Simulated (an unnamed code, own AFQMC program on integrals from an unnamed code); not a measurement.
# SiH3O (quartet): AFQMC on the coupled-cluster ladder, cc-pVDZ

Aim: compute SiH3O (quartet) with auxiliary-field quantum Monte Carlo on the same integrals as coupled cluster, and set the energies side by side.

Program: unnamed code, Gaussian basis, and an in-house AFQMC program on its integrals; all values are calculated. Level of theory: cc-pVDZ, frozen cores. These are calculated values, not measurements.

To be run: PBE (unrestricted); r2SCAN (unrestricted); PBE0 (unrestricted); B3LYP (unrestricted); CCSD(T) on UHF; wB97M-V (unrestricted); B2PLYP (unrestricted); CCSDT(Q) on UHF; CCSD(T) on UHF; CCSD(T) on UHF; PBE (unrestricted); r2SCAN (unrestricted); PBE0 (unrestricted); B3LYP (unrestricted); wB97M-V (unrestricted); B2PLYP (unrestricted); Phaseless AFQMC, CISD trial on UHF.

10 further runs of the same task are left out: 1 that didn't finish, 9 set aside as unsound or not needed. Runs told in other sessions of the task aren't counted.

**1. The geometry**

The geometry is a PBE0/def2-TZVP stationary point (not a proven minimum) of the parent state, kept for this charge and spin.

5 atoms, charge 0, spin multiplicity 4.

Atoms are counted from 1 here; the program's logs count them from 0.

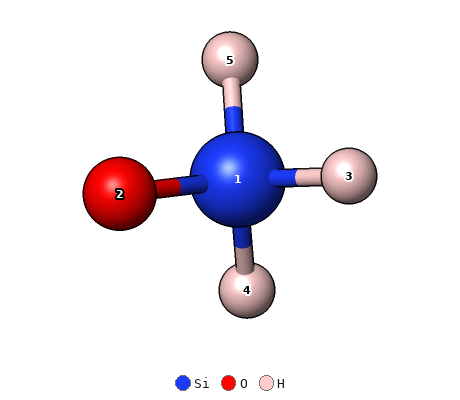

The geometry (silicon blue, oxygen red, hydrogen pink); atoms are numbered from 1 in the order of the file.

**2. PBE (unrestricted)**

in.yaml

```yaml
crystal:
  periodic: [false, false, false]
  atoms:
    - {symbol: Si, position_ang: [0.004053, 0.000000, 0.532729]}
    - {symbol: O, position_ang: [-0.021964, 0.000002, -1.124355]}
    - {symbol: H, position_ang: [1.476262, -0.000114, 0.783135]}
    - {symbol: H, position_ang: [-0.620188, 1.217950, 1.110025]}
    - {symbol: H, position_ang: [-0.620376, -1.217854, 1.110025]}
basis:
  gaussian: {orbitals: cc-pVDZ}
magnetization: {spin_polarized: true, initial_magnetization: 3}
hamiltonian: {xc: {name: PBE}}
output: {orbitals: {seedname: orbitals}}
```

The run is started by

```
$ dft run in.yaml --threads 1 --pin off --events-out ev --progress --plain --max-ram 8192MiB --backend cpu
```

The log of the run:

```text
Functional definition: PBE
  name "PBE"
  cite "Perdew, Burke & Ernzerhof, Phys. Rev. Lett. 77, 3865 (1996) doi:10.1103/PhysRevLett.77.3865"
  parent pbe
  parameter kappa = 0.804
  parameter beta = 0.06672455060314922
  exchange = pbe_x(kappa = kappa, mu = beta*pi^2/3)
  correlation = pbe_c(beta = beta)
547 factors; their error is unknown
mean field evaluation 1: about -9958.2001 eV, gradient 1.2e1 eV
mean field evaluation 2: about -9956.9684 eV, gradient 2.1e1 eV
mean field evaluation 4: about -9958.9679 eV, gradient 1.6e0 eV
mean field evaluation 8: about -9958.9829 eV, gradient 5.3e-2 eV
mean field evaluation 16: about -9958.9652 eV, gradient 2.5e-5 eV
mean field -9958.96524064 eV, -365.9852221645 hartree, gradient 2.5e-5 eV, S^2 3.757231; 1 other end points of the search recorded, 0 dependent functions left out
reference -9958.96527368 eV, -365.9852233784 hartree; 14, 11 occupied and 33, 36 virtual orbitals, 547 factors
Total energy: -9958.96527368 eV, -365.9852233784 hartree
```

Run time: 1.1 s. Hardware: 1 thread of AMD EPYC 7R13 (Zen 3), shared host.

From the report: ⟨S²⟩ of the determinant 3.757 (pure quartet: 3.75).

**3. r2SCAN (unrestricted)**

in.yaml, as its differences from that of step 2:

```diff
@@ -11,3 +11,2 @@
 magnetization: {spin_polarized: true, initial_magnetization: 3}
-hamiltonian: {xc: {name: PBE}}
-output: {orbitals: {seedname: orbitals}}
+hamiltonian: {xc: {name: r2SCAN}}
```

Same command.

The log of the run:

```text
Functional definition: r2SCAN
  name "r2SCAN"
  cite "Furness, Kaplan, Ning, Perdew & Sun, J. Phys. Chem. Lett. 11, 8208 (2020) doi:10.1021/acs.jpclett.0c02405"
  cite "Furness, Kaplan, Ning, Perdew & Sun, J. Phys. Chem. Lett. 11, 9248 (2020) doi:10.1021/acs.jpclett.0c03077"
  parent r2scan
  parameter k0 = 0.174
  parameter k1 = 0.065
  parameter a1 = 4.9479
  exchange = r2scan_x(k0 = k0, k1 = k1, a1 = a1)
  correlation = r2scan_c
547 factors; their error is unknown
mean field evaluation 1: about -9962.7881 eV, gradient 1.1e1 eV
mean field evaluation 2: about -9961.4477 eV, gradient 2.0e1 eV
mean field evaluation 4: about -9963.4317 eV, gradient 6.4e-1 eV
mean field evaluation 8: about -9963.4378 eV, gradient 8.2e-2 eV
mean field evaluation 16: about -9963.4200 eV, gradient 1.1e-3 eV
mean field -9963.41999167 eV, -366.1489312451 hartree, gradient 5.2e-5 eV, S^2 3.767154; 2 other end points of the search recorded, 0 dependent functions left out
reference -9963.42000249 eV, -366.1489316430 hartree; 14, 11 occupied and 33, 36 virtual orbitals, 547 factors
Total energy: -9963.42000249 eV, -366.1489316430 hartree
```

It took 2.2 s on 1 thread of AMD EPYC 7R13 (Zen 3), shared host.

From the report: ⟨S²⟩ of the determinant 3.767 (pure quartet: 3.75).

**4. PBE0 (unrestricted)**

in.yaml, as its differences from that of step 3:

```diff
@@ -11,2 +11,3 @@
 magnetization: {spin_polarized: true, initial_magnetization: 3}
-hamiltonian: {xc: {name: r2SCAN}}
+hamiltonian: {xc: {name: PBE0}}
+output: {orbitals: {seedname: orbitals}}
```

Launched as before.

The log of the run:

```text
Functional definition: PBE0
  name "PBE0"
  cite "Adamo & Barone, J. Chem. Phys. 110, 6158 (1999) doi:10.1063/1.478522"
  cite "Perdew, Burke & Ernzerhof, Phys. Rev. Lett. 77, 3865 (1996) doi:10.1103/PhysRevLett.77.3865"
  parent pbe
  parameter a = 0.25
  parameter kappa = 0.804
  parameter beta = 0.06672455060314922
  exchange = (1 - a)*pbe_x(kappa = kappa, mu = beta*pi^2/3) + a*exact_x
  correlation = pbe_c(beta = beta)
440 factors; integrals over basis functions are off by at most 1.1e-3 eV
mean field evaluation 1: about -9958.6214 eV, gradient 1.1e1 eV
mean field evaluation 2: about -9957.0788 eV, gradient 2.2e1 eV
mean field evaluation 4: about -9959.2479 eV, gradient 2.4e0 eV
mean field evaluation 8: about -9959.3868 eV, gradient 1.1e-1 eV
mean field evaluation 16: about -9959.3869 eV, gradient 1.8e-3 eV
mean field -9959.38692572 eV, -366.0007188051 hartree, gradient 5.6e-5 eV, S^2 3.766477; 2 other end points of the search recorded, 0 dependent functions left out
reference -9959.38695044 eV, -366.0007197136 hartree; 14, 11 occupied and 33, 36 virtual orbitals, 440 factors
Total energy: -9959.38695044 eV, -366.0007197136 hartree
```

Run time: 1.3 s. Hardware: 1 thread of AMD EPYC 7R13 (Zen 3), shared host.

From the report: ⟨S²⟩ of the determinant 3.766 (pure quartet: 3.75).

**5. B3LYP (unrestricted)**

in.yaml, as its differences from that of step 4:

```diff
@@ -11,3 +11,2 @@
 magnetization: {spin_polarized: true, initial_magnetization: 3}
-hamiltonian: {xc: {name: PBE0}}
-output: {orbitals: {seedname: orbitals}}
+hamiltonian: {xc: {name: B3LYP}}
```

Launched as before.

The log of the run (excerpt; [...] marks lines left out):

```text
Functional definition: B3LYP
  name "B3LYP"
  cite "Stephens, Devlin, Chabalowski & Frisch, J. Phys. Chem. 98, 11623 (1994) doi:10.1021/j100096a001"
  cite "Becke, Phys. Rev. A 38, 3098 (1988) doi:10.1103/PhysRevA.38.3098"
  cite "Lee, Yang & Parr, Phys. Rev. B 37, 785 (1988) doi:10.1103/PhysRevB.37.785"
  cite "Vosko, Wilk & Nusair, Can. J. Phys. 58, 1200 (1980) doi:10.1139/p80-159"
[...]
440 factors; integrals over basis functions are off by at most 1.1e-3 eV
[...]
mean field -9965.58491175 eV, -366.2284905908 hartree, gradient 3.2e-5 eV, S^2 3.765075; 2 other end points of the search recorded, 0 dependent functions left out
reference -9965.58512032 eV, -366.2284982557 hartree; 14, 11 occupied and 33, 36 virtual orbitals, 440 factors
Total energy: -9965.58512032 eV, -366.2284982557 hartree
```

It took 1.2 s on 1 thread of AMD EPYC 7R13 (Zen 3), shared host.

From the report: ⟨S²⟩ of the determinant 3.765 (pure quartet: 3.75).

**6. CCSD(T) on UHF**

in.yaml, as its differences from that of step 5:

```diff
@@ -11,2 +11,2 @@
 magnetization: {spin_polarized: true, initial_magnetization: 3}
-hamiltonian: {xc: {name: B3LYP}}
+correlation: {method: ccsd_t, electrons: outside_noble_gas, hamiltonian_folder: ham}
```

The run is started by

```
$ dft run in.yaml --threads 1 --pin off --events-out ev --progress --plain --max-ram 24576MiB --backend cuda --devices 0, --max-vram 18GiB
```

The log of the run (excerpt; [...] marks lines left out):

```text
Functional definition: HF
  name "HF"
  cite "Fock, Z. Phys. 61, 126 (1930) doi:10.1007/BF01340294"
  parent pbe
[...]
440 factors; integrals over basis functions are off by at most 1.1e-3 eV
[...]
mean field -9938.95415986 eV, -365.2498285097 hartree, gradient 3.4e-6 eV, S^2 3.767452; 12 other end points of the search recorded, 0 dependent functions left out
determinant -9938.95415986 eV, -365.2498285097 hartree, with singles and doubles -9946.51721602 eV, -365.5277656972 hartree
determinant -9937.46757614 eV, -365.1951975657 hartree, with singles and doubles -9944.78702794 eV, -365.4641824581 hartree
determinant -9937.17861811 eV, -365.1845785541 hartree, with singles and doubles -9944.65107877 eV, -365.4591864183 hartree
determinant -9937.02685047 eV, -365.1790011959 hartree, with singles and doubles -9944.64761992 eV, -365.4590593077 hartree
[...]
determinant -9936.91970869 eV, -365.1750638082 hartree, with singles and doubles -9944.62131898 eV, -365.4580927662 hartree
determinant -9936.82308182 eV, -365.1715128362 hartree, with singles and doubles -9944.35238459 eV, -365.4482096095 hartree
determinant -9936.04684582 eV, -365.1429866894 hartree, with singles and doubles -9943.43983778 eV, -365.4146741327 hartree
6 core orbitals not correlated: weight in the atoms' cores, before any rotation towards them, 1.000 or more for the frozen orbitals, at most 0.000 for the correlated occupied ones
reference -9938.95415986 eV, -365.2498285097 hartree; 8, 5 occupied and 33, 36 virtual orbitals, 440 factors
second order -6.11965975 eV of doubles, -0.00000000 eV of singles
cycle   1  -7.56614301 eV  change   -3.1e-3 eV  update   5.4e-3
[...]
cycle  15  -7.58058713 eV  change    2.3e-6 eV  update   2.3e-6
perturbative correction -0.27576616 eV, -0.0101342194 hartree
Total energy: -9946.81051315 eV, -365.5385441679 hartree
```

Run time: 6.5 s. Hardware: 1 × NVIDIA H100 80GB HBM3 with 1 thread of AMD EPYC 7R13 (Zen 3), shared host.

From the report: ⟨S²⟩ of the determinant 3.767 (pure quartet: 3.75); correlation -7.8564 eV; T1 0.077; largest double amplitude 0.06.

This run also writes the integrals to the folder ham.

**7. wB97M-V (unrestricted)**

in.yaml, as its differences from that of step 6:

```diff
@@ -11,2 +11,3 @@
 magnetization: {spin_polarized: true, initial_magnetization: 3}
-correlation: {method: ccsd_t, electrons: outside_noble_gas, hamiltonian_folder: ham}
+hamiltonian: {xc: {name: wB97M-V}}
+output: {orbitals: {seedname: orbitals}}
```

The run is started by

```
$ dft run in.yaml --threads 1 --pin off --events-out ev --progress --plain --max-ram 8192MiB --backend cpu
```

The log of the run (excerpt; [...] marks lines left out):

```text
Functional definition: wB97M-V
  name "wB97M-V"
  cite "Mardirossian & Head-Gordon, J. Chem. Phys. 144, 214110 (2016) doi:10.1063/1.4952647"
  cite "Becke, J. Chem. Phys. 107, 8554 (1997) doi:10.1063/1.475007"
  cite "Vydrov & Van Voorhis, J. Chem. Phys. 133, 244103 (2010) doi:10.1063/1.3521275"
  # Of w^i u^j: cxij and so on, Table III.
[...]
  gx(w, u) = 1 - cx + cx01*u + cx10*w
  gss(w, u) = css00 + css04*u^4 + css10*w + css20*w^2 + css43*w^4*u^3
  gos(w, u) = cos00 + cos10*w + (cos20 + cos21*u)*w^2 + (cos60 + cos61*u)*w^6
[...]
      + integral(e_c_pw_mod_opposite_spin*gos(b97_w_opposite, b97_u_opposite)) + vv10(b, c)
440 factors; integrals over basis functions are off by at most 1.1e-3 eV
148 factors; integrals over basis functions are off by at most 9.6e-6 eV
[...]
mean field -9963.09088403 eV, -366.1368367626 hartree, gradient 5.0e-5 eV, S^2 3.767260; 5 other end points of the search recorded, 0 dependent functions left out
reference -9963.09091780 eV, -366.1368380035 hartree; 14, 11 occupied and 33, 36 virtual orbitals, 440 factors
Total energy: -9963.09091780 eV, -366.1368380035 hartree
```

It took 6 s on 1 thread of AMD EPYC 7R13 (Zen 3), shared host.

From the report: ⟨S²⟩ of the determinant 3.767 (pure quartet: 3.75).

**8. B2PLYP (unrestricted)**

in.yaml, as its differences from that of step 7:

```diff
@@ -11,3 +11,3 @@
 magnetization: {spin_polarized: true, initial_magnetization: 3}
-hamiltonian: {xc: {name: wB97M-V}}
-output: {orbitals: {seedname: orbitals}}
+hamiltonian: {xc: {name: B2PLYP}}
+correlation: {electrons: outside_noble_gas}
```

The command is unchanged.

The log of the run (excerpt; [...] marks lines left out):

```text
Functional definition: B2PLYP
  name "B2PLYP"
  cite "Grimme, J. Chem. Phys. 124, 034108 (2006) doi:10.1063/1.2148954"
  cite "Becke, Phys. Rev. A 38, 3098 (1988) doi:10.1103/PhysRevA.38.3098"
  cite "Lee, Yang & Parr, Phys. Rev. B 37, 785 (1988) doi:10.1103/PhysRevB.37.785"
[...]
440 factors; integrals over basis functions are off by at most 1.1e-3 eV
[...]
mean field -9956.97417690 eV, -365.9120519214 hartree, gradient 5.9e-6 eV, S^2 3.774126; 4 other end points of the search recorded, 0 dependent functions left out
6 core orbitals not correlated: weight in the atoms' cores, before any rotation towards them, 1.000 or more for the frozen orbitals, at most 0.000 for the correlated occupied ones
reference -9956.97431110 eV, -365.9120568534 hartree; 8, 5 occupied and 33, 36 virtual orbitals, 440 factors
second order -8.69954839 eV of doubles, -0.00000000 eV of singles
Total energy: -9959.32318917 eV, -365.9983765301 hartree
```

It took 2.4 s on 1 thread of AMD EPYC 7R13 (Zen 3), shared host.

From the report: ⟨S²⟩ of the determinant 3.774 (pure quartet: 3.75).

**9. CCSDT(Q) on UHF**

in.yaml, as its differences from that of step 8:

```diff
@@ -11,3 +11,2 @@
 magnetization: {spin_polarized: true, initial_magnetization: 3}
-hamiltonian: {xc: {name: B2PLYP}}
-correlation: {electrons: outside_noble_gas}
+correlation: {method: ccsdt_q, electrons: outside_noble_gas}
```

The run is started by

```
$ dft run in.yaml --threads 1 --pin off --events-out ev --progress --plain --max-ram 24576MiB --backend cuda --devices 0, --max-vram 18GiB
```

The log of the run (excerpt; [...] marks lines left out):

```text
Functional definition: HF
  name "HF"
  cite "Fock, Z. Phys. 61, 126 (1930) doi:10.1007/BF01340294"
  parent pbe
[...]
855 factors; integrals over basis functions are off by at most 1.9e-7 eV
[...]
mean field -9938.95427147 eV, -365.2498326112 hartree, gradient 2.8e-6 eV, S^2 3.767452; 13 other end points of the search recorded, 0 dependent functions left out
determinant -9938.95427147 eV, -365.2498326112 hartree, with singles and doubles -9946.51731882 eV, -365.5277694751 hartree
determinant -9937.46769960 eV, -365.1952021029 hartree, with singles and doubles -9944.78714287 eV, -365.4641866815 hartree
determinant -9937.17872111 eV, -365.1845823390 hartree, with singles and doubles -9944.65117630 eV, -365.4591900024 hartree
determinant -9937.02698175 eV, -365.1790060204 hartree, with singles and doubles -9944.64773565 eV, -365.4590635609 hartree
[...]
determinant -9936.82320906 eV, -365.1715175124 hartree, with singles and doubles -9944.35250552 eV, -365.4482140537 hartree
determinant -9936.04698084 eV, -365.1429916513 hartree, with singles and doubles -9943.43996931 eV, -365.4146789666 hartree
determinant -9935.45636664 eV, -365.1212869798 hartree, with singles and doubles -9943.02368616 eV, -365.3993808430 hartree
6 core orbitals not correlated: weight in the atoms' cores, before any rotation towards them, 1.000 or more for the frozen orbitals, at most 0.000 for the correlated occupied ones
reference -9938.95427147 eV, -365.2498326112 hartree; 8, 5 occupied and 33, 36 virtual orbitals, 855 factors
second order -6.11969116 eV of doubles, -0.00000000 eV of singles
cycle   1  -6.90274500 eV  change   -7.8e-1 eV  update   1.1e-1
[...]
cycle  26  -7.92588154 eV  change    1.2e-6 eV  update   6.8e-7
perturbative correction -0.03963710 eV, -0.0014566367 hartree
Total energy: -9946.91979011 eV, -365.5425600223 hartree
```

Wall time 9 s (1 × NVIDIA H100 80GB HBM3 with 1 thread of AMD EPYC 7R13 (Zen 3), shared host).

From the report: ⟨S²⟩ of the determinant 3.767 (pure quartet: 3.75); correlation -7.9655 eV; T1 0.088; largest double amplitude 0.13.

**10. CCSD(T) on UHF**

in.yaml, as its differences from that of step 9:

```diff
@@ -9,4 +9,4 @@
 basis:
-  gaussian: {orbitals: cc-pVDZ}
+  gaussian: {orbitals: def2-TZVPP}
 magnetization: {spin_polarized: true, initial_magnetization: 3}
-correlation: {method: ccsdt_q, electrons: outside_noble_gas}
+correlation: {method: ccsd_t, electrons: outside_noble_gas}
```

The command is unchanged.

The log of the run (excerpt; [...] marks lines left out):

```text
Functional definition: HF
  name "HF"
  cite "Fock, Z. Phys. 61, 126 (1930) doi:10.1007/BF01340294"
  parent pbe
[...]
667 factors; integrals over basis functions are off by at most 1.3e-3 eV
[...]
mean field -9940.53728434 eV, -365.3080072612 hartree, gradient 1.9e-6 eV, S^2 3.769889; 15 other end points of the search recorded, 0 dependent functions left out
determinant -9940.53728434 eV, -365.3080072612 hartree, with singles and doubles -9950.03703898 eV, -365.6571168053 hartree
determinant -9939.28500818 eV, -365.2619869613 hartree, with singles and doubles -9948.56980309 eV, -365.6031968807 hartree
determinant -9938.80415867 eV, -365.2443160678 hartree, with singles and doubles -9948.23049742 eV, -365.5907276273 hartree
determinant -9938.76035678 eV, -365.2427063778 hartree, with singles and doubles -9948.22240330 eV, -365.5904301739 hartree
determinant -9938.74148146 eV, -365.2420127227 hartree, with singles and doubles -9948.32231218 eV, -365.5941017575 hartree
determinant -9938.67672807 eV, -365.2396330795 hartree, with singles and doubles -9948.26904070 eV, -365.5921440669 hartree
determinant -9938.66002663 eV, -365.2390193128 hartree, with singles and doubles -9948.39183751 eV, -365.5966567663 hartree
determinant -9937.90145048 eV, -365.2111421535 hartree, with singles and doubles -9947.28249566 eV, -365.5558892054 hartree
6 core orbitals not correlated: weight in the atoms' cores, before any rotation towards them, 1.000 or more for the frozen orbitals, at most 0.000 for the correlated occupied ones
reference -9940.53728434 eV, -365.3080072612 hartree; 8, 5 occupied and 101, 104 virtual orbitals, 667 factors
second order -7.92520142 eV of doubles, -0.00000000 eV of singles
cycle   1  -9.37904127 eV  change   -8.9e-1 eV  update   2.8e-2
[...]
cycle  15  -9.45565775 eV  change    3.4e-7 eV  update   8.6e-6
perturbative correction -0.46238231 eV, -0.0169922364 hartree
Total energy: -9950.45532440 eV, -365.6724885108 hartree
```

Run time: 8 s. Hardware: 1 × NVIDIA H100 80GB HBM3 with 1 thread of AMD EPYC 7R13 (Zen 3), shared host.

From the report: ⟨S²⟩ of the determinant 3.770 (pure quartet: 3.75); correlation -9.9180 eV; T1 0.089; largest double amplitude 0.07.

**11. CCSD(T) on UHF**

in.yaml, as its differences from that of step 10:

```diff
@@ -9,3 +9,3 @@
 basis:
-  gaussian: {orbitals: def2-TZVPP}
+  gaussian: {orbitals: "def2-QZVPP.json"}
 magnetization: {spin_polarized: true, initial_magnetization: 3}
```

Same command.

The log of the run (excerpt; [...] marks lines left out):

```text
Functional definition: HF
  name "HF"
  cite "Fock, Z. Phys. 61, 126 (1930) doi:10.1007/BF01340294"
  parent pbe
[...]
1288 factors; integrals over basis functions are off by at most 8.8e-4 eV
[...]
mean field -9940.98428785 eV, -365.3244343374 hartree, gradient 6.6e-6 eV, S^2 3.770138; 13 other end points of the search recorded, 0 dependent functions left out
determinant -9940.98428785 eV, -365.3244343374 hartree, with singles and doubles -9951.15057050 eV, -365.6980383338 hartree
determinant -9939.75060331 eV, -365.2790972669 hartree, with singles and doubles -9949.76589469 eV, -365.6471524362 hartree
determinant -9939.39489467 eV, -365.2660252152 hartree, with singles and doubles -9949.42486943 eV, -365.6346199892 hartree
determinant -9939.28999592 eV, -365.2621702573 hartree, with singles and doubles -9949.46949840 eV, -365.6362600736 hartree
determinant -9939.22555679 eV, -365.2598021629 hartree, with singles and doubles -9949.53399345 eV, -365.6386302230 hartree
determinant -9938.41862635 eV, -365.2301480162 hartree, with singles and doubles -9948.54608975 eV, -365.6023254314 hartree
6 core orbitals not correlated: weight in the atoms' cores, before any rotation towards them, 1.000 or more for the frozen orbitals, at most 0.000 for the correlated occupied ones
reference -9940.98428785 eV, -365.3244343374 hartree; 8, 5 occupied and 203, 206 virtual orbitals, 1288 factors
second order -8.58391725 eV of doubles, -0.00000000 eV of singles
cycle   1  -9.92664863 eV  change    -1.2e0 eV  update   3.4e-2
[...]
cycle  15  -10.03950337 eV  change    3.2e-6 eV  update   1.4e-5
perturbative correction -0.52741635 eV, -0.0193821935 hartree
Total energy: -9951.55120757 eV, -365.7127614746 hartree
```

Run time: 15 s. Hardware: 1 × NVIDIA H100 80GB HBM3 with 1 thread of AMD EPYC 7R13 (Zen 3), shared host.

From the report: ⟨S²⟩ of the determinant 3.770 (pure quartet: 3.75); correlation -10.5669 eV; T1 0.092; largest double amplitude 0.07.

**12. PBE (unrestricted)**

in.yaml, as its differences from that of step 11:

```diff
@@ -9,4 +9,5 @@
 basis:
-  gaussian: {orbitals: "def2-QZVPP.json"}
+  gaussian: {orbitals: def2-TZVP}
 magnetization: {spin_polarized: true, initial_magnetization: 3}
-correlation: {method: ccsd_t, electrons: outside_noble_gas}
+hamiltonian: {xc: {name: PBE}}
+output: {orbitals: {seedname: orbitals}}
```

The run is started by

```
$ dft run in.yaml --threads 1 --pin off --events-out ev --progress --plain --max-ram 8192MiB --backend cpu
```

The log of the run:

```text
Functional definition: PBE
  name "PBE"
  cite "Perdew, Burke & Ernzerhof, Phys. Rev. Lett. 77, 3865 (1996) doi:10.1103/PhysRevLett.77.3865"
  parent pbe
  parameter kappa = 0.804
  parameter beta = 0.06672455060314922
  exchange = pbe_x(kappa = kappa, mu = beta*pi^2/3)
  correlation = pbe_c(beta = beta)
535 factors; their error is unknown
mean field evaluation 1: about -9959.0511 eV, gradient 1.9e1 eV
mean field evaluation 2: about -9950.9163 eV, gradient 4.5e1 eV
mean field evaluation 4: about -9960.2286 eV, gradient 7.7e0 eV
mean field evaluation 8: about -9960.5879 eV, gradient 1.4e-1 eV
mean field evaluation 16: about -9960.5812 eV, gradient 3.0e-4 eV
mean field evaluation 32: about -9960.5812 eV, gradient 1.4e-5 eV
mean field evaluation 64: about -9960.3974 eV, gradient 5.0e0 eV
mean field -9960.58118931 eV, -366.0446071826 hartree, gradient 2.9e-5 eV, S^2 3.757734; 5 other end points of the search recorded, 0 dependent functions left out
reference -9960.58123024 eV, -366.0446086867 hartree; 14, 11 occupied and 72, 75 virtual orbitals, 535 factors
Total energy: -9960.58123024 eV, -366.0446086867 hartree
```

It took 5.5 s on 1 thread of AMD EPYC 7R13 (Zen 3), shared host.

From the report: ⟨S²⟩ of the determinant 3.758 (pure quartet: 3.75).

(Part 1 of 2 ends here.)
